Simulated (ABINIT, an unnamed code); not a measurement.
# A GW chain in ABINIT: TlCl (Pm-3m), part 2 of 2

How does a plane-wave GW calculation on TlCl (Pm-3m) run from the first input to the gap?

ABINIT 10.8.3; PBE and many-body steps on it, plane waves. Known limits of the many-body steps: not at the basis limit; exchange with frozen shells missing; no spin-orbit coupling; coarse k mesh.

So far. Step 2 (Ground state): The gap is direct, at (0.500, 0.000, 0.000). Step 3 (Bands along the symmetry lines): The gap is 2.083 eV, as in the run before at this level.

The database entry behind the starting cell differs from later determinations by our own check (0.1 to 0.3 % short, probably kX units), so it need not match the best structure at ambient conditions.

**4. Empty states on the mesh, 4×4×4 mesh, 66 bands**

Level of this step: DFT, PBE, plane waves, norm-conserving pseudopotentials (ABINIT).

The sums over transitions need many empty states on a uniform mesh; this step solves for them.

Input file run.abi:

```
acell 3*1.0 Angstrom
rprim 
  3.834000000000 0.000000000000 0.000000000000
  0.000000000000 3.834000000000 0.000000000000
  0.000000000000 0.000000000000 3.834000000000
ntypat 2
znucl 81 17
natom 2
typat 1 2
xred 
  0.000000000000 0.000000000000 0.000000000000
  0.500000000000 0.500000000000 0.500000000000
pp_dirpath "pseudos"
pseudos "Tl.upf, Cl.upf"
ecut 27
ngkpt 4 4 4
nshiftk 1
shiftk 0 0 0
kptopt 1
chksymbreak 0
iscf -2
irdden 1
istwfk *1
nband 66
nbdbuf 6
tolwfr 1e-09
nstep 60
prtvol 0
indata_prefix "in"
outdata_prefix "out"
tmpdata_prefix "tmp"
```

On the command line:

```sh
$ OMP_NUM_THREADS=1 mpirun -n 4 abinit run.abi > log
```

Numbers of over 12 decimals in the logs are rounded to 6 here.

Output:

```text
.Version 10.8.3 of ABINIT. v10.8.2 released Aug 2026.

 Symmetries : space group Pm -3 m (#221); Bravais cP (primitive cubic)
[... echo of the input left out ...]
== DATASET  1 ==================================================================
-   mpi_nproc: 4, omp_nthreads: 1 (-1 if OMP is not activated)

--- !DatasetInfo
iteration_state: {dtset: 1, }
dimensions: {natom: 2, nkpt: 10, mband: 66, nsppol: 1, nspinor: 1, nspden: 1, mpw: 2560, }
cutoff_energies: {ecut:  27.0, pawecutdg:  -1.0, }
electrons: {nelect:   2.00000000E+01, charge:   0.00000000E+00, occopt:   1.00000000E+00, tsmear:   1.00000000E-02, }

 Real(R)+Recip(G) space primitive vectors, cartesian coordinates (Bohr,Bohr^-1):
 R(1)=  7.2452100  0.0000000  0.0000000  G(1)=  0.1380222  0.0000000  0.0000000
 R(2)=  0.0000000  7.2452100  0.0000000  G(2)=  0.0000000  0.1380222  0.0000000
 R(3)=  0.0000000  0.0000000  7.2452100  G(3)=  0.0000000  0.0000000  0.1380222
 Unit cell volume ucvol=  3.8032330E+02 bohr^3
 Angles (23,13,12)=  9.00000000E+01  9.00000000E+01  9.00000000E+01 degrees

 getcut: wavevector=  0.0000  0.0000  0.0000  ngfft=  36  36  36
         ecut(hartree)=     27.000   => boxcut(ratio)=   2.12424

--- Pseudopotential description ------------------------------------------------
- Tl Generated using ONCVPSP code by D. R. Hamann
- 81.00000  13.00000  171031                  znucl, zion, pspdat
12 -101130 2 -1 2032                          pspcod,pspxc,lmax,lloc,mmax
     nproj     2     2     2
  pspatm : epsatm=   37.39256818
         --- l  ekb(1:nproj) -->
             0    6.295440    0.907352
             1    4.391343    0.897014
             2   -2.699491   -0.589612
 pspatm: atomic psp has been read  and splines computed

- Cl Generated using ONCVPSP code by D. R. Hamann
- 17.00000   7.00000  171031                  znucl, zion, pspdat
12 -101130 2 -1 1028                          pspcod,pspxc,lmax,lloc,mmax
     nproj     2     2     2
  pspatm : epsatm=    9.12776517
         --- l  ekb(1:nproj) -->
[...]
pspatm: atomic psp has been read  and splines computed

--------------------------------------------------------------------------------

================================================================================
 prteigrs : about to open file out_EIG
 Non-SCF case, kpt    1 (  0.00000  0.00000  0.00000), residuals and eigenvalues=
  5.17E-10  3.02E-10  5.77E-10  3.18E-10  3.54E-10  4.44E-10  3.00E-10  1.84E-10
  3.94E-10  4.97E-10  1.65E-10  4.75E-10  1.78E-10  2.64E-10  5.54E-10  4.07E-10
  1.31E-10  4.28E-10  6.29E-10  2.97E-10  4.89E-10  9.11E-10  1.86E-10  4.35E-10
[...]
1.98E-04  2.71E-04
 -4.3003E-01 -2.8865E-01 -2.8865E-01 -2.7962E-01 -2.7962E-01 -2.7962E-01
 -9.1222E-02  2.0356E-02  2.0356E-02  2.0356E-02  3.6306E-01  3.6306E-01
  3.6363E-01  3.6363E-01  3.6363E-01  5.3610E-01  5.8774E-01  5.8774E-01
[...]
1.7560E+00  1.7560E+00  1.7969E+00  1.7969E+00  1.8649E+00  1.8654E+00
  1.8654E+00  1.8654E+00  1.9021E+00  2.0077E+00  2.0087E+00  2.0098E+00
 prteigrs : prtvol=0 or 1, do not print more k-points.

--- !ResultsGS
iteration_state: {dtset: 1, }
comment   : Summary of ground state results
lattice_vectors:
- [  7.2452100,   0.0000000,   0.0000000, ]
- [  0.0000000,   7.2452100,   0.0000000, ]
- [  0.0000000,   0.0000000,   7.2452100, ]
lattice_lengths: [   7.24521,    7.24521,    7.24521, ]
lattice_angles: [ 90.000,  90.000,  90.000, ] # degrees, (23, 13, 12)
lattice_volume:   3.8032330E+02
convergence: {deltae:  0.000E+00, res2:  0.000E+00, residm:  9.877E-10, diffor:  0.000E+00, }
etotal    :  -7.72772548E+01
entropy   :   0.00000000E+00
fermie    :   7.63143134E-02
cartesian_stress_tensor: null
pressure_GPa: null
xred      :
- [  0.0000E+00,   0.0000E+00,   0.0000E+00, Tl]
- [  5.0000E-01,   5.0000E-01,   5.0000E-01, Cl]
cartesian_forces: null
force_length_stats: {min: null, max: null, mean: null, }

 Integrated electronic density in atomic spheres:
 ------------------------------------------------
 Atom  Sphere_radius  Integrated_density
[...]
================================================================================

 ----iterations are completed or convergence reached----

 Mean square residual over all n,k,spin=   48.451E-11; max=  98.771E-11
 reduced coordinates (array xred) for    2 atoms
       0.000000000000      0.000000000000      0.000000000000
       0.500000000000      0.500000000000      0.500000000000

 cartesian coordinates (angstrom) at end:
    1      0.000000     0.000000     0.000000
    2      1.917000     1.917000     1.917000
 length scales=  1.889726125908  1.889726125908  1.889726125908 bohr
              =  1.000000000000  1.000000000000  1.000000000000 angstroms
 prteigrs : about to open file out_EIG
 Eigenvalues (hartree) for nkpt=  10  k points:
 kpt#   1, nband= 66, wtk=  0.01563, kpt=  0.0000  0.0000  0.0000 (reduced coord)
[...]
1.66833    1.69453    1.69453    1.69453    1.73430    1.75597    1.75597    1.75597
   1.79688    1.79688    1.86488    1.86540    1.86540    1.86540    1.90213    2.00765
   2.00872    2.00981
 prteigrs : prtvol=0 or 1, do not print more k-points.

== END DATASET(S) ==============================================================
================================================================================

 -outvars: echo values of variables after computation  --------
            nband          66
             nkpt          10
          spgroup         221
 [... the other variables as echoed above ...]

 Calculation completed.
```

This step gave:

```
gap                                                           : 2.083 eV
k of the valence top                                          : 0.5, 0, 0
k of the conduction bottom                                    : 0.5, 0, 0
least direct gap                                              : 2.083 eV
k points computed                                             : 10
lowest point of the top converged band, above the valence top : 46.44 eV
```

On this mesh the gap is 2.083 eV.

**5. Screening, 4×4×4 mesh, 60 bands, screening to 119.7 eV**

The RPA dielectric matrix is built and inverted for each q.

This step: RPA screening on PBE, plane waves, norm-conserving pseudopotentials.

run.abi: that of step 4 with these lines changed.

```diff
@@ -20,10 +20,11 @@
 chksymbreak 0
-iscf -2
-irdden 1
 istwfk *1
-nband 66
-nbdbuf 6
-tolwfr 1e-09
-nstep 60
-prtvol 0
+occopt 1
+irdwfk 1
+optdriver 3
+nband 60
+ecuteps 4.4
+inclvkb 2
+awtr 1
+symchi 1
 indata_prefix "in"
```

Output:

```text
.Version 10.8.3 of ABINIT. v10.8.2 released Aug 2026.

 Symmetries : space group Pm -3 m (#221); Bravais cP (primitive cubic)
[... echo of the input left out ...]
== DATASET  1 ==================================================================
-   mpi_nproc: 4, omp_nthreads: 1 (-1 if OMP is not activated)

--- !DatasetInfo
iteration_state: {dtset: 1, }
dimensions: {natom: 2, nkpt: 10, mband: 60, nsppol: 1, nspinor: 1, nspden: 1, mpw: 2560, }
cutoff_energies: {ecut:  27.0, pawecutdg:  -1.0, }
electrons: {nelect:   2.00000000E+01, charge:   0.00000000E+00, occopt:   1.00000000E+00, tsmear:   1.00000000E-02, }

 SCREENING: Calculation of the susceptibility and dielectric matrices

 Based on a program developped by R.W. Godby, V. Olevano, G. Onida, and L. Reining.
 Incorporated in ABINIT by V. Olevano, G.-M. Rignanese, and M. Torrent.
.Using double precision arithmetic ; gwpc =  8

[... cell and pseudopotentials left out ...]
--------------------------------------------------------------------------------

 ==== K-mesh for the wavefunctions ====
 Number of points in the irreducible wedge :    10
[... list of points left out ...]
 Together with 48 symmetry operations and time-reversal symmetry
 yields    64 points in the full Brillouin Zone.

 ==== Q-mesh for the screening function ====
 Number of points in the irreducible wedge :    10
[... list of points left out ...]
 Together with 48 symmetry operations and time-reversal symmetry
 yields    64 points in the full Brillouin Zone.

 setmesh: FFT mesh size selected  =    24x   24x   24
          total number of points  =        13824

 vcoul_init : cutoff-mode = AUXILIARY_FUNCTION
 q-points for optical limit:   1
     1)      0.000010    0.000020    0.000030

- screening: taking advantage of time-reversal symmetry
- Maximum band index for partially occupied states nbvw = 10
- Remaining bands to be divided among processors   nbcw = 50
- Number of bands treated by each node ~12

 Number of electrons calculated from density =   20.0000; Expected =   20.0000
 average of density, n =  0.052587
 r_s =    1.6558
 omega_plasma =   22.1205 [eV]

 calculating chi0 at frequencies [eV] :
  1    0.000000E+00    0.000000E+00
  2    0.000000E+00    2.212046E+01

--------------------------------------------------------------------------------
  q-point number  1        q = ( 0.000000, 0.000000, 0.000000) [r.l.u.]
--------------------------------------------------------------------------------
[... chi0 elements left out ...]
 For q-point:  0.000010 0.000020 0.000030
  dielectric constant =   5.4870
  dielectric constant without local fields =   6.5588

  Average fulfillment of the sum rule on Im[epsilon] for q-point    1 :     66.11  [%]
[... wings left out ...]
  q-point number  2        q = ( 0.250000, 0.000000, 0.000000) [r.l.u.]
--------------------------------------------------------------------------------
[... chi0 elements left out ...]
  Average fulfillment of the sum rule on Im[epsilon] for q-point    2 :     96.53  [%]

 [... 8 further q-points ...]
```

Numbers from this step:

- ε∞ with local fields, on this mesh, along the program's q direction: 5.487
- the same without local fields: 6.559
- plasma frequency: 22.12 eV
- plane waves in the screening matrix: 171

Local fields lower ε∞ by 16 %. On a Γ-centred mesh this coarse the value itself is usually too large, while a short band sum pulls it down.

**6. Self-energy, 4×4×4 mesh, 60 bands, screening to 119.7 eV**

The self-energy is evaluated for the states that the input lists, and the levels follow from it, in one-shot runs by the linearised quasiparticle equation.

This step: G0W0 on PBE, plane waves, norm-conserving pseudopotentials.

run.abi: that of step 5 with these lines changed.

```diff
@@ -23,8 +23,17 @@
 irdwfk 1
-optdriver 3
+optdriver 4
 nband 60
+gwcalctyp 0
+ecutsigx 27
+symsigma 1
+nkptgw 2
+kptgw 
+  0.5000000000 0.0000000000 0.0000000000
+  0.0000000000 0.0000000000 0.0000000000
+bdgw 
+  8 13
+  8 12
 ecuteps 4.4
-inclvkb 2
-awtr 1
-symchi 1
+irdscr 1
+ppmodel 1
 indata_prefix "in"
```

Output:

```text
.Version 10.8.3 of ABINIT. v10.8.2 released Aug 2026.

 Symmetries : space group Pm -3 m (#221); Bravais cP (primitive cubic)
[... echo of the input left out ...]
== DATASET  1 ==================================================================
-   mpi_nproc: 4, omp_nthreads: 1 (-1 if OMP is not activated)

--- !DatasetInfo
iteration_state: {dtset: 1, }
dimensions: {natom: 2, nkpt: 10, mband: 60, nsppol: 1, nspinor: 1, nspden: 1, mpw: 2560, }
cutoff_energies: {ecut:  27.0, pawecutdg:  -1.0, }
electrons: {nelect:   2.00000000E+01, charge:   0.00000000E+00, occopt:   1.00000000E+00, tsmear:   1.00000000E-02, }

 SIGMA: Calculation of the GW corrections

 Based on a program developped by R.W. Godby, V. Olevano, G. Onida, and L. Reining.
 Incorporated in ABINIT by V. Olevano, G.-M. Rignanese, and M. Torrent.
.Using double precision arithmetic ; gwpc =  8

[... cell and pseudopotentials left out ...]
--------------------------------------------------------------------------------

 ==== K-mesh for the wavefunctions ====
 Number of points in the irreducible wedge :    10
[... list of points left out ...]
 Together with 48 symmetry operations and time-reversal symmetry
 yields    64 points in the full Brillouin Zone.

 ==== Q-mesh for screening function ====
 Number of points in the irreducible wedge :    10
[... list of points left out ...]
 Together with 48 symmetry operations and time-reversal symmetry
 yields    64 points in the full Brillouin Zone.

 vcoul_init : cutoff-mode = AUXILIARY_FUNCTION
 q-points for optical limit:   1
     1)      0.000010    0.000020    0.000030
 setmesh: FFT mesh size selected  =    36x   36x   36
          total number of points  =        46656

 Number of electrons calculated from density =   20.0000; Expected =   20.0000
 average of density, n =  0.052587
 r_s =    1.6558
 omega_plasma =   22.1205 [eV]

 === KS Band Gaps ===
  >>>> For spin  1
   Minimum direct gap =   2.0828 [eV], located at k-point      :   0.5000  0.0000  0.0000
   Fundamental gap    =   2.0828 [eV], Top of valence bands at :   0.5000  0.0000  0.0000
                                       Bottom of conduction at :   0.5000  0.0000  0.0000
 SIGMA fundamental parameters:
 PLASMON POLE MODEL  1
 number of plane-waves for SigmaX                 2517
 number of plane-waves for SigmaC and W            171
 number of plane-waves for wavefunctions          2517
 number of bands                                    60
 number of independent spin polarizations            1
 number of spinorial components                      1
 number of k-points in IBZ                          10
 number of q-points in IBZ                          10
 number of symmetry operations                      48
 number of k-points in BZ                           64
 number of q-points in BZ                           64
 number of frequencies for dSigma/dE                 9
 frequency step for dSigma/dE [eV]                0.25
 number of omega for Sigma on real axis              0
 max omega for Sigma on real axis  [eV]           0.00
 zcut for avoiding poles [eV]                     0.10

 EPSILON^-1 parameters (SCR file):
 dimension of the eps^-1 matrix on file            171
 dimension of the eps^-1 matrix used               171
 number of plane-waves for wavefunctions          2517
 number of bands                                    60
 number of q-points in IBZ                          10
 number of frequencies                               2
 number of real frequencies                          1
 number of imag frequencies                          1

 matrix elements of self-energy operator (all in [eV])

 Perturbative Calculation

--- !SelfEnergy_ee
iteration_state: {dtset: 1, }
kpoint     : [   0.500,    0.000,    0.000, ]
spin       : 1
KS_gap     :    2.083
QP_gap     :    3.137
Delta_QP_KS:    1.054
data: !SigmaeeData |
     Band     E0 <VxcDFT>   SigX SigC(E0)      Z dSigC/dE  Sig(E)    E-E0       E
        8   0.985 -14.409 -18.619   3.240   0.775  -0.291 -15.160  -0.751   0.234
        9   0.985 -14.409 -18.619   3.240   0.775  -0.291 -15.160  -0.751   0.234
       10   2.077 -14.420 -17.341   1.892   0.793  -0.261 -15.235  -0.815   1.262
       11   4.159  -8.908  -6.037  -2.583   0.829  -0.206  -8.669   0.239   4.398
       12   8.637  -9.735  -5.936  -3.117   0.822  -0.217  -9.174   0.560   9.197
       13   8.637  -9.735  -5.936  -3.117   0.822  -0.217  -9.174   0.560   9.197

--- !SelfEnergy_ee
iteration_state: {dtset: 1, }
kpoint     : [   0.000,    0.000,    0.000, ]
spin       : 1
KS_gap     :    9.326
QP_gap     :   10.972
Delta_QP_KS:    1.647
data: !SigmaeeData |
     Band     E0 <VxcDFT>   SigX SigC(E0)      Z dSigC/dE  Sig(E)    E-E0       E
        8   0.554 -13.730 -18.158   3.306   0.773  -0.294 -14.597  -0.867  -0.313
        9   0.554 -13.730 -18.158   3.306   0.773  -0.294 -14.597  -0.867  -0.313
       10   0.554 -13.730 -18.158   3.306   0.773  -0.294 -14.597  -0.867  -0.313
       11   9.879  -8.588  -3.822  -3.823   0.827  -0.210  -7.809   0.780  10.659
       12   9.879  -8.588  -3.822  -3.823   0.827  -0.210  -7.809   0.780  10.659

== END DATASET(S) ==============================================================
================================================================================

 -outvars: echo values of variables after computation  --------
           etotal      0.0000000000E+00
            nband          60
             nkpt          10
          spgroup         221
 [... the other variables as echoed above ...]

 Calculation completed.
```

Numbers from this step:

| Quantity | Value |
| --- | --- |
| G0W0 gap on the points computed | 3.136 eV |
| starting gap on the mesh | 2.083 eV |
| k of the valence top | 0.5, 0, 0 |
| k of the conduction bottom | 0.5, 0, 0 |
| Z at the valence top | 0.793 |
| Z at the conduction bottom | 0.829 |
| least direct G0W0 gap on the computed points | 3.136 eV |

The gap on the mesh goes from 2.08 eV to 3.14 eV, a correction of +1.05 eV.

Limits: finite bands, cutoff and mesh; exchange with frozen shells missing; no spin-orbit coupling; coarse k mesh. v1 is the top filled band, c1 the lowest empty one. The levels before and after the correction (eV, zero at the valence-band top of each column):

|  | conduction bottom | valence top |
| --- | --- | --- |
| Kohn-Sham | 2.08 | 0.00 |
| G0W0 | 3.14 | 0.00 |

|  | level | energy (eV) |
| --- | --- | --- |
| Kohn-Sham | (0.5 0 0) v3-v2 | -1.092 |
| Kohn-Sham | (0.5 0 0) v1 | 0.000 |
| Kohn-Sham | (0.5 0 0) c1 | 2.083 |
| Kohn-Sham | (0.5 0 0) c2-c3 | 6.561 |
| G0W0 | (0.5 0 0) v3-v2 | -1.028 |
| G0W0 | (0.5 0 0) v1 | 0.000 |
| G0W0 | (0.5 0 0) c1 | 3.136 |
| G0W0 | (0.5 0 0) c2-c3 | 7.935 |

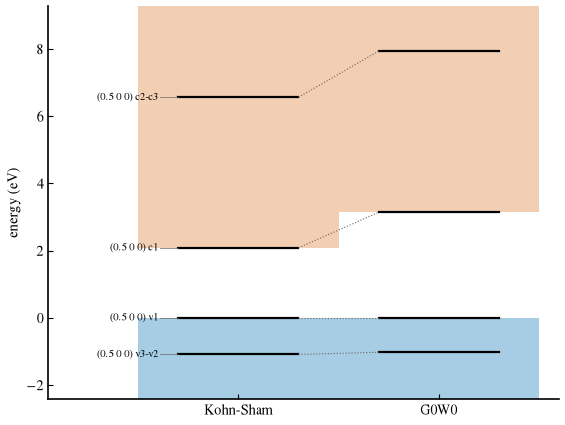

Levels before and after the correction. Shaded: valence and conduction bands.

**8. Results**

```
PBE gap              : 2.08 eV, direct
G0W0 gap on the mesh : 3.14 eV
GW settings          : 4×4×4 mesh, 60 bands, screening to 119.7 eV, Godby-Needs plasmon pole
known limits         : not at the basis limit; exchange with frozen shells missing; no spin-orbit coupling; coarse k mesh
```

**Reading.** G0W0 moves the gap on the mesh from 2.08 eV to 3.14 eV (+1.05 eV), with Z of 0.79 and 0.83 at the edges. Local fields lower the RPA ε∞ on this mesh from 6.56 to 5.49; a Γ-centred mesh this coarse tends to raise both, most where the direct gap is narrow, while a short band sum lowers them. Only 2 of the mesh's irreducible points were corrected, so a valley elsewhere could overtake. Bands and cutoff are finite, so the gap is not at the basis limit. The miss can reach some tenths of an eV and take either sign; the mesh is an error of its own. In the G0W0 run levels were corrected at 2 k points alone, so a gap called «on the mesh» is the least over those, and an edge elsewhere would be missed. The 4×4×4 mesh is coarse for this cell, which bears on the long-range parts of exchange and screening. Where an edge is built on 6p states of lead, bismuth or thallium, scalar-relativistic gaps usually stand too wide, by a few tenths to over one eV. The norm-conserving file of at least one element keeps a d shell over frozen s and p shells of the same row. Exchange with those shells is missing from the self-energy, an error of 0.3 to 0.9 eV in cases checked, whose sign depends on which edge lies on those atoms. The many-body steps are scalar-relativistic: spin-orbit coupling is not in them.

[Paths, hosts, dates, memory and timing lines, banners, echoed tables and standing remarks are left out of the program output.]

[Logs are printed without paths, hosts, clocks, repeated set-up lines and the standing remarks that a program may print on its own settings, such as how far it seeks lower states.]

[Runs of the session that timed out or met a known fault of the program may be left out.]

[Hosts, paths, dates, database ids (printed as entryN), source tags and the programs' standing remarks are cut or masked in the printed files.]

[G0W0 gaps are taken among the corrected bands and points alone; a level outside them can change the order at an edge.]

[Where the unnamed code stands beside ABINIT at settings called matched, ABINIT's density can come from a denser mesh and the files from another edition; pairs whose starting gaps differed by over 0.03 eV were left out, so agreement reads better than it is.]
